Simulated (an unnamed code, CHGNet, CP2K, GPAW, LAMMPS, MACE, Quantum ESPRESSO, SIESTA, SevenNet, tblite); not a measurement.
**GPAW on liquid 67SiO2-18Na2O-15SrO (mol %) at 3000 K (111 atoms): settings against a plane-wave reference**

Aim: run liquid 67SiO2-18Na2O-15SrO (mol %) at 3000 K (111 atoms) in GPAW and see how near its forces come to a plane-wave reference.

Calculated with GPAW 26.7.0; the method is named at each step.

## (1) Set-up

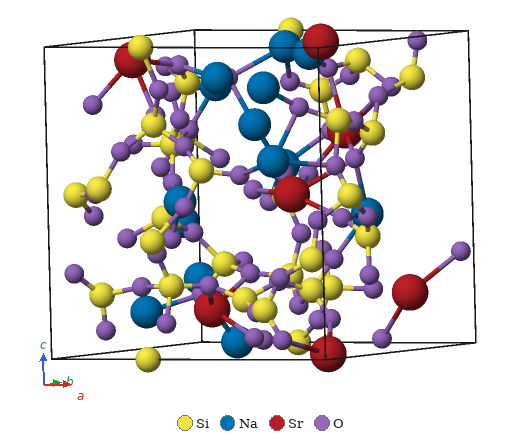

Start, viewed slightly off an axis; silicon yellow, sodium blue, strontium red, oxygen purple. Bonds to atoms that aren't drawn are left out. Some periodic images of atoms are drawn too.

The cell holds 111 atoms: 26 Si, 14 Na, 6 Sr and 65 O. Cell: a = 12.399 Å, b = 12.399 Å, c = 12.399 Å, α = 90.0°, β = 90.0°, γ = 90.0°. 111 atoms (26 Si, 14 Na, 6 Sr, 65 O) placed at random at 2.73 g/cm³, melted at 4000 K for 10 ps at fixed volume with the Morse and Coulomb pair potential with partial charges (Pedone, Malavasi, Menziani, Cormack and Segre, J. Phys. Chem. B 110, 11780 (2006)). Snapshot at the end of a hold of 10 ps at 3000 K and zero pressure.

The yardstick, on the same geometry:

* method: Kohn-Sham DFT, PBE, SSSP efficiency 1.3.0 pseudopotentials, plane waves (Quantum ESPRESSO 7.5); sssp-pbe-1.3.0-efficiency, cutoffs 60/480 Ry, Γ point
* r.m.s. force component: 3.492 eV/Å
* longest force: 17.44 eV/Å
* pressure: 4.68 GPa
* time: 7.2 min on 4 MPI ranks of Arm Neoverse V1, shared host
* CPU time: 29 min

## (2) PBE, LCAO dzp, h 0.18 Å

Method: Kohn-Sham DFT, PBE, PAW, atomic orbitals (dzp).

run.py reads:

```python
import numpy as np
from ase.io import read
from gpaw import GPAW, FermiDirac
from ase.parallel import parprint as print

atoms = read("structure.xyz")
atoms.calc = GPAW(
    mode="lcao",
    basis="dzp",
    h=0.18,
    xc="PBE",
    kpts={"size": (1, 1, 1), "gamma": True},
    occupations=FermiDirac(0.05),
    maxiter=200,
    symmetry={"point_group": False},
    txt="gpaw.txt",
)
energy = atoms.get_potential_energy(force_consistent=True)
forces = atoms.get_forces()
print(f"energy {energy:.6f} eV")
print("forces (eV/A)")
for i, (a, f) in enumerate(zip(atoms, forces)):
    print(f"{i:4d} {a.symbol:2s} {f[0]:10.5f} {f[1]:10.5f} {f[2]:10.5f}")
print(f"Fermi level {atoms.calc.get_fermi_level():.4f} eV")
for k in range(len(atoms.calc.get_ibz_k_points())):
    for s in range(atoms.calc.get_number_of_spins()):
        e = atoms.calc.get_eigenvalues(kpt=k, spin=s)
        n = np.searchsorted(e, atoms.calc.get_fermi_level())
        print(f"k {k} spin {s} levels about the Fermi level:", np.round(e[max(n - 6, 0):n], 4).tolist(), "|", np.round(e[n:n + 6], 4).tolist())
```

structure.xyz reads:

```xyz
111
Lattice="12.39939 0.00000 0.00000 0.00000 12.39939 0.00000 0.00000 0.00000 12.39939" Properties=species:S:1:pos:R:3 pbc="T T T"
Si 8.44485 6.22276 2.42098
Si 2.81032 6.59164 10.63793
Si 1.76158 6.32604 5.26453
Si 9.09793 1.08693 1.89934
Si 6.44632 0.98860 7.44794
Si 6.35692 11.52722 2.22668
Si 11.72263 2.77201 9.36092
Si 8.59885 10.16961 11.33081
Si 1.86226 6.98644 8.15235
Si 2.27541 0.09448 6.75705
Si 11.69498 8.97691 10.73415
Si 11.37483 6.17006 8.68007
Si 11.39578 0.91136 3.93792
Si 3.33816 8.33909 3.33271
Si 0.75711 9.90934 8.36612
Si 6.40862 8.19538 2.87765
Si 11.74904 4.90594 4.64531
Si 0.68631 3.02111 2.37647
Si 6.21085 11.47266 10.07587
Si 4.10817 2.51956 2.76370
Si 4.35095 0.03125 12.39170
Si 6.34812 7.92371 6.10447
Si 4.04914 1.50082 9.23271
Si 6.70745 3.81058 2.16506
Si 0.01376 2.31993 6.39288
Si 4.54574 0.27886 4.65200
Na 9.97097 0.49684 7.85737
Na 3.21330 9.48082 0.16975
Na 9.80271 0.14544 10.80049
Na 4.70532 10.91568 7.12171
Na 0.53751 10.08988 4.91685
Na 5.28549 4.58418 10.92473
Na 2.53481 9.42974 10.38945
Na 10.16589 7.78310 5.36881
Na 3.44195 4.61939 6.00354
Na 5.20526 7.70634 8.90822
Na 1.00237 10.55188 2.62805
Na 8.23778 6.83913 11.79207
Na 6.16770 8.62452 11.96343
Na 0.91941 6.24532 1.53021
Sr 4.10817 5.83466 1.67689
Sr 8.19724 5.18642 6.28289
Sr 10.37345 3.92156 0.01748
Sr 2.41615 2.85310 11.73962
Sr 8.89111 8.44659 8.65031
Sr 10.78921 10.01387 2.12960
O 2.71001 5.18716 4.49379
O 9.90612 1.01663 0.71681
O 7.62042 11.25046 10.68369
O 3.06451 0.53937 8.21534
O 1.68991 8.68255 8.64411
O 4.01988 7.78979 10.76317
O 3.06798 11.88978 0.11903
O 11.50614 4.42075 9.24660
O 10.52646 5.05164 5.36088
O 2.58341 6.33001 9.18596
[... 51 atom lines left out ...]
O 5.30694 10.51952 10.47252
O 3.32341 12.18500 5.61668
O 1.39518 1.40225 6.48922
O 5.81395 0.65779 6.01346
```

On the command line:

```console
$ OMP_NUM_THREADS=1 mpirun -np 2 gpaw python run.py > output.txt
```

Log:

```text
energy -674.867714 eV
forces (eV/A)
   0 Si   -1.74354    1.85796    0.96715
   1 Si    0.46134    3.62258    9.97122
   2 Si   -1.48404   -0.28623  -13.19770
   3 Si  -10.45416    1.09194    3.55114
   4 Si    0.65946   -2.46411   -0.46489
   5 Si    4.18132   -2.35773    4.43133
   6 Si   -2.86898   -1.57423   -2.02899
   7 Si    4.09084   -3.00013   -1.31743
   8 Si   -8.16324    6.41044   -8.71530
   9 Si    0.56884    4.11754    4.53278
  10 Si   -5.57913   -4.94215   -3.92989
  11 Si   -5.99590   -2.77589    3.84152
  12 Si    0.29093   -1.73109   -0.44699
  13 Si   -1.60200    2.16219    4.82126
  14 Si   -1.48132    2.32893   -2.90229
  15 Si    1.05594    1.11112    3.49070
  16 Si    5.97066   -4.05951   -6.25231
  17 Si    1.91857    0.00372   10.03323
  18 Si    6.86839   11.80546   -8.53899
  19 Si   -7.70860   -1.06010   -2.39499
  20 Si   12.13046    6.96858   -0.68084
  21 Si   -5.62109    1.07451   -2.50289
  22 Si   -0.88069   -4.14495   -2.01803
  23 Si    4.42660    0.83991   -6.50681
[...]
103 O    -1.08838    4.25122    2.15690
 104 O    -0.31487   -1.37753   -0.52326
 105 O    -1.38542    1.84488   -1.36783
 106 O     2.46060   -0.22936    5.29777
 107 O   -11.99684  -12.13123    5.33126
 108 O     1.02640   -1.98945   -2.26338
 109 O    -0.16333    0.96484   -1.18176
 110 O    -3.24082   -1.50925   -3.91459
Fermi level 2.6865 eV
k 0 spin 0 levels about the Fermi level: [1.8138, 1.9104, 1.9504, 2.0288, 2.1318, 2.5106] | [2.8625, 3.4069, 3.8675, 4.124, 4.2654, 4.5922]
```

gpaw.txt:

```text
Input parameters:
  mode=LCAO(),
  basis={'default': 'dzp'},
  h=0.18,
  kpts=MonkhorstPack(size=(1, 1, 1), gamma=True),
  maxiter=200,
  occupations=Occupations(name='fermi-dirac', width=0.05, fixmagmom=False),
  symmetry=Symmetry(point_group=False),
  xc=XC(name='PBE')
Unit cell  # Å
| periodic |         x |         y |         z |   lengths |    angles |
|----------|-----------|-----------|-----------|-----------|-----------|
|      yes | 12.399390 |  0.000000 |  0.000000 | 12.399390 | 90.000000 |
|      yes |  0.000000 | 12.399390 |  0.000000 | 12.399390 | 90.000000 |
|      yes |  0.000000 |  0.000000 | 12.399390 | 12.399390 | 90.000000 |
Number of symmetries: 1
Symmetry operations  # r_c * U_cc + t_c -> r_c
|   | kind |            matrix            |
|---|------|------------------------------|
| 0 |  E   |  1, 0, 0,  0, 1, 0,  0, 0, 1 |
BZ-sampling:
  Number of BZ points: 1
  Number of IBZ points: 1
  Monkhorst-Pack size: [1, 1, 1]
  Monkhorst-Pack shift: [0, 0, 0]
[... lines left out ...]
      Number of RI-basis functions 0
Reference energy: -918541.517094  # eV
eigensolver:
density mixing:
  MSR1-Mixer
occupation numbers:
  Fermi-Dirac:
    width: 0.0500  # eV
FastPoissonSolver using
    Stencil: 6*3+1=19 point O(h^6) finite-difference Laplacian
xc functional:
  name: PBE with 2 nearest neighbor stencil
interpolation: tri-quintic # 5. degree polynomial
convergence criteria:
- Maximum [total energy] change in last 3 cyles: 0.0005 eV / valence electron
- Maximum integral of absolute [dens]ity change: 0.0001 electrons / valence electron
- Maximum integral of absolute [eigenst]ate change: 4e-08 eV^2 / valence electron
maximum number of iterations: 200
SCF iterations
|iter     |      energy | eigst |  dens |
|---------|-------------|-------|-------|
|iter:   1| -760.777708 |      c|       |
|iter:   2| -738.505518 |      c| -0.82 |
|iter:   3| -675.090105 |      c| -0.87 |
|iter:   4| -676.052436 |      c| -1.43 |
|iter:   5| -674.851625 |      c| -1.66 |
|iter:   6| -674.897554 |      c| -1.92 |
|iter:   7| -674.953049c|      c| -2.43 |
|iter:   8| -674.907899c|      c| -2.70 |
|iter:   9| -674.872666c|      c| -2.94 |
|iter:  10| -674.864057c|      c| -3.22 |
|iter:  11| -674.857324c|      c| -3.49 |
|iter:  12| -674.854893c|      c| -3.85 |
|iter:  13| -674.854656c|      c| -4.24c|
Converged in 13 steps
Energy contributions relative to reference atoms: (reference = -918541.517094)
Energy contributions:
  Kinetic:         951.348662
  Coulomb:        -801.674507
  Zero:             10.599656
  External:          0.000000
  Xc:             -835.115411
  Entropy:          -0.026115
  Spinorbit:         0.000000
  ----------------------------
  Free energy:    -674.867714
  Extrapolated:   -674.854656
dipole moment: (-125.931985, -8.732994, -31.963184)  # |e|*Ang
Fermi level: 2.687
Eigenvalues  # (at kpt = [0.000, 0.000, 0.000])
| band index |      eig [eV] | occ [0-2] |
|------------|---------------|-----------|
|          0 |       -34.977 |     2.000 |
|        ... |               |           |
|        318 |         1.636 |     2.000 |
|        319 |         1.755 |     2.000 |
[...]
|        333 |         4.846 |     0.000 |
|        ... |               |           |
|        395 |         8.585 |     0.000 |
Gap: 0.352 eV
Transition (v -> c):
  (s=0, k=0, n=325, [0.00, 0.00, 0.00]) -> (s=0, k=0, n=326, [0.00, 0.00, 0.00])
No difference between direct/indirect transitions
```

Banners, paths, timers and routine set-up lines are dropped from the logs unmarked, and long logs keep their key lines alone; longer cuts are marked.

Compared with the plane-wave run:

- r.m.s. force component: 3.815 eV/Å
- r.m.s. difference of force components: 446.8 meV/Å
- longest difference of force vectors: 1786 meV/Å
- force difference over r.m.s. force: 12.8 %
- slope of forces against the reference's: 1.089
- correlation of force components: 0.9964
- gap (highest filled to lowest empty level): 0.3519 eV

Length of the force difference by element (eV/Å):

| element | atoms | mean | most |
| --- | --- | --- | --- |
| Na | 14 | 0.074 | 0.16 |
| O | 65 | 0.82 | 1.8 |
| Si | 26 | 0.70 | 1.3 |
| Sr | 6 | 0.18 | 0.39 |

Levels nearest the highest filled one (eV from it): -0.70, -0.60, -0.56, -0.48, -0.38, 0.00, 0.35, 0.90, 1.36, 1.61, 1.75, 2.08.

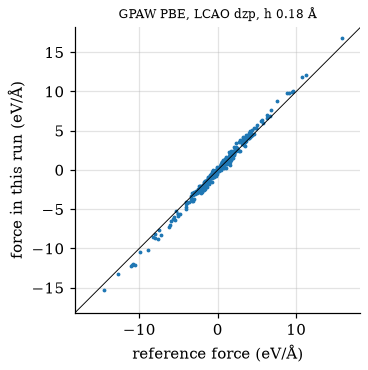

Force components against those of the reference; the line marks equality.

Local excerpt of 10 atoms (numbers count through the whole input) about O102, which bears the longest force; x, y, z are measured from there.

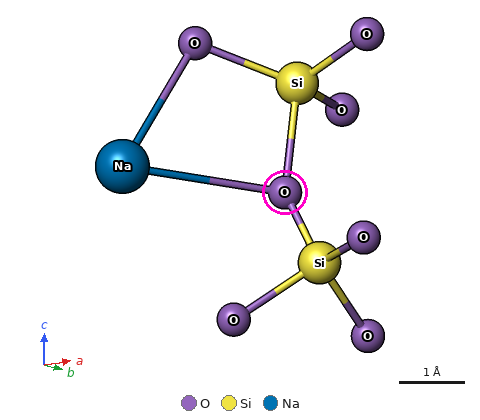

The atoms of the table, within 2.8 Å (arrows a, b, c point along x, y, z); some may hide others; the central atom is ringed.

```csv
atom,x,y,z,distance (Å),bonds,Fx,Fy,Fz (eV/Å)
O102,0.00,0.00,0.00,0.00,3,-8.35,1.19,16.82
Si25,0.68,-0.09,-1.19,1.38,4,7.60,1.19,-15.26
Si7,-0.01,0.36,1.78,1.81,4,-2.87,-1.57,-2.03
O80,-0.33,-0.97,-2.13,2.36,2,-2.51,-2.44,-0.19
O110,2.07,-1.01,-1.09,2.55,2,-0.16,0.96,-1.18
O69,0.67,1.34,-2.10,2.58,2,4.65,-4.30,4.09
Na27,-1.76,-1.91,0.27,2.61,3,-0.32,1.06,-0.30
O54,-0.22,2.01,1.66,2.62,2,-1.90,4.27,-0.04
O95,-1.21,-0.67,2.36,2.74,3,1.03,3.04,-1.49
O78,1.38,0.18,2.37,2.75,2,3.39,-0.75,2.39
```

Atoms are counted from 1 here, from 0 in the log.

Forces lie 13 % from the reference's.

## (3) RPBE, LCAO dzp, h 0.18 Å

Method: Kohn-Sham DFT, RPBE, PAW, atomic orbitals (dzp).

Changes to run.py since step 2:

```diff
@@ -10,3 +10,3 @@
     h=0.18,
-    xc="PBE",
+    xc="RPBE",
     kpts={"size": (1, 1, 1), "gamma": True},
```

structure.xyz is that of step 2.

Log:

```text
energy -641.048344 eV
forces (eV/A)
   0 Si   -1.75099    1.90196    1.01399
   1 Si    0.48740    3.66297   10.08487
   2 Si   -1.53800   -0.33808  -13.31915
   3 Si  -10.58250    1.15522    3.58204
   4 Si    0.69334   -2.49335   -0.47191
   5 Si    4.24567   -2.41833    4.52348
   6 Si   -2.92931   -1.59989   -2.04764
   7 Si    4.13686   -3.07961   -1.32409
   8 Si   -8.19505    6.49364   -8.82564
   9 Si    0.55060    4.17306    4.55316
  10 Si   -5.68970   -5.07215   -4.03402
  11 Si   -6.09834   -2.86714    3.90657
  12 Si    0.24266   -1.77000   -0.44107
  13 Si   -1.60158    2.20637    4.92281
  14 Si   -1.53803    2.46053   -2.90387
  15 Si    1.12939    1.08979    3.56902
  16 Si    5.99768   -4.10516   -6.32030
  17 Si    1.94892   -0.04051   10.11915
  18 Si    6.92747   11.98351   -8.60611
  19 Si   -7.78390   -1.09279   -2.41305
  20 Si   12.30051    7.09740   -0.70669
  21 Si   -5.74346    1.10095   -2.52065
  22 Si   -0.90700   -4.20427   -2.00758
  23 Si    4.46149    0.78660   -6.57632
[...]
103 O    -1.12807    4.49506    2.10042
 104 O    -0.24359   -1.31449   -0.63606
 105 O    -1.47950    1.92083   -1.46600
 106 O     2.40602   -0.22488    5.47044
 107 O   -12.24077  -12.37131    5.38066
 108 O     0.99282   -2.09921   -2.35060
 109 O    -0.10405    1.04382   -1.22138
 110 O    -3.21549   -1.50134   -4.04005
Fermi level 2.9260 eV
k 0 spin 0 levels about the Fermi level: [1.9844, 2.1287, 2.1536, 2.2374, 2.3464, 2.736] | [3.1161, 3.6517, 4.0946, 4.3405, 4.4702, 4.7893]
```

gpaw.txt:

```text
Input parameters:
  mode=LCAO(),
  basis={'default': 'dzp'},
  h=0.18,
  kpts=MonkhorstPack(size=(1, 1, 1), gamma=True),
  maxiter=200,
  occupations=Occupations(name='fermi-dirac', width=0.05, fixmagmom=False),
  symmetry=Symmetry(point_group=False),
  xc=XC(name='RPBE')
Unit cell  # Å
| periodic |         x |         y |         z |   lengths |    angles |
[... lines left out ...]
  Fermi-Dirac:
[... lines left out ...]
convergence criteria:
- Maximum [total energy] change in last 3 cyles: 0.0005 eV / valence electron
[... lines left out ...]
Converged in 13 steps
[... lines left out ...]
  Coulomb:        -885.244107
  Zero:             11.172590
  External:          0.000000
  Xc:             -814.776990
  Entropy:          -0.021062
  Spinorbit:         0.000000
  ----------------------------
  Free energy:    -641.048344
  Extrapolated:   -641.037813
dipole moment: (-125.980926, -8.562617, -32.079611)  # |e|*Ang
Fermi level: 2.926
Eigenvalues  # (at kpt = [0.000, 0.000, 0.000])
| band index |      eig [eV] | occ [0-2] |
|------------|---------------|-----------|
|          0 |       -34.981 |     2.000 |
|        ... |               |           |
|        318 |         1.828 |     2.000 |
|        319 |         1.957 |     2.000 |
[...]
|        333 |         5.102 |     0.000 |
|        ... |               |           |
|        395 |         8.841 |     0.000 |
Gap: 0.380 eV
Transition (v -> c):
  (s=0, k=0, n=325, [0.00, 0.00, 0.00]) -> (s=0, k=0, n=326, [0.00, 0.00, 0.00])
No difference between direct/indirect transitions
```

Compared with the plane-wave run:

```
r.m.s. force component                           : 3.887 eV/Å
r.m.s. difference of force components            : 532.8 meV/Å
longest difference of force vectors              : 2129 meV/Å
force difference over r.m.s. force               : 15.26 %
slope of forces against the reference's          : 1.108
correlation of force components                  : 0.9953
gap (highest filled to lowest empty level) : 0.3801 eV
```

Against the first run (13 %), the force difference from the reference is 15 %; the model has changed, so this is no error of the program alone.

## (4) All runs compared

Differences are against the plane-wave reference, forces as r.m.s. over components; share is that over the reference's r.m.s. force, slope the least-squares factor from reference forces to these. Total energies of different programs have different zeros and aren't compared.

```csv
run,"Δ force, r.m.s. (meV/Å)",share (%),slope,cores,CPU time,memory (GiB)
reference,-,-,-,4,29 min,6.7
"GPAW PBE, LCAO dzp, h 0.18 Å",447,12.8,1.089,2,-,-
"GPAW RPBE, LCAO dzp, h 0.18 Å",533,15.3,1.108,2,-,-
```

CPU time is summed over cores on a shared host, where runs went side by side, so it is rough. Memory under MPI is the largest rank's times the ranks.

## (5) Summary of results

- nearest in forces: GPAW PBE, LCAO dzp, h 0.18 Å, 13 %

What this shows: The PBE run in local orbitals differs by 13 % (GPAW PBE, LCAO dzp, h 0.18 Å); basis, grid and potentials can all enter. Rows with another functional or a dispersion term differ by 15 % (GPAW RPBE, LCAO dzp, h 0.18 Å), which mixes the change of model with differences of basis and potentials. The potentials hold different valence shells: 680 electrons in the reference, 652 in GPAW; this bears on differences. The frame stands for 3000 K, but pressures are static and levels are smeared at 580 K, under the temperature of the frame, which matters where levels are partly filled. The network of bonds at the start is that of the classical potential that made the cell, and needn't be the one that DFT or experiment would give. The reference's stress is far from hydrostatic: its diagonal is 6.9, 0.9, 6.3 GPa, compression counted positive. The electronic-structure runs sample only Γ, in a cell whose shortest periodic width is 12 Å.

[Also dropped from logs without a mark: logging warnings of Python, and SIESTA's first energy breakdown and zero terms.]

[Logs are printed without paths, hosts, clocks, repeated set-up lines and the standing remarks that a program may print on its own settings, such as how far it seeks lower states.]

[Hosts, paths, dates, database ids (printed as entryN), source tags and the programs' standing remarks are cut or masked in the printed files.]
